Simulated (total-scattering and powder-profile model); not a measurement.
# Lines and peaks in the powder pattern of Ca₂RuO₄

Ca₂RuO₄ (space group Pbca, No. 61), with a = 5.394 Å, b = 5.600 Å and c = 11.765 Å. The scan is simulated, not measured: kinematic lines for X-rays of 0.3542 Å, an instrument's peak width, crystallites of 25 nm, a background and counting noise; each point is the mean of three steps.

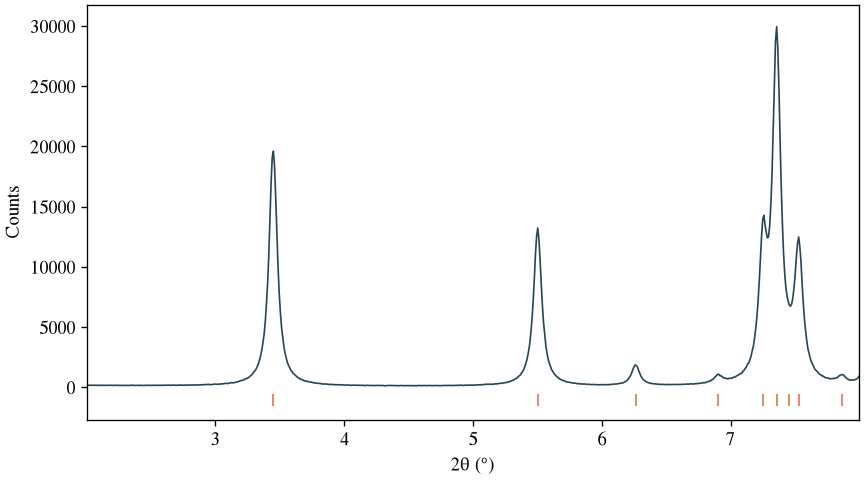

The ticks mark the lines that reach 0.4 % of the strongest; all six that reach 3 % of the strongest form maxima of their own. The highest peak, at 7.36°, is (113) with d = 2.760 Å.

Wall times in the study that this comes from, which may hold more runs than are used here (pymatgen, X-ray powder pattern, Ca2RuO4): 2 runs, 1.1 to 1.3 s each, on 1 thread of Intel Xeon 6975P-C (Granite Rapids), shared host.
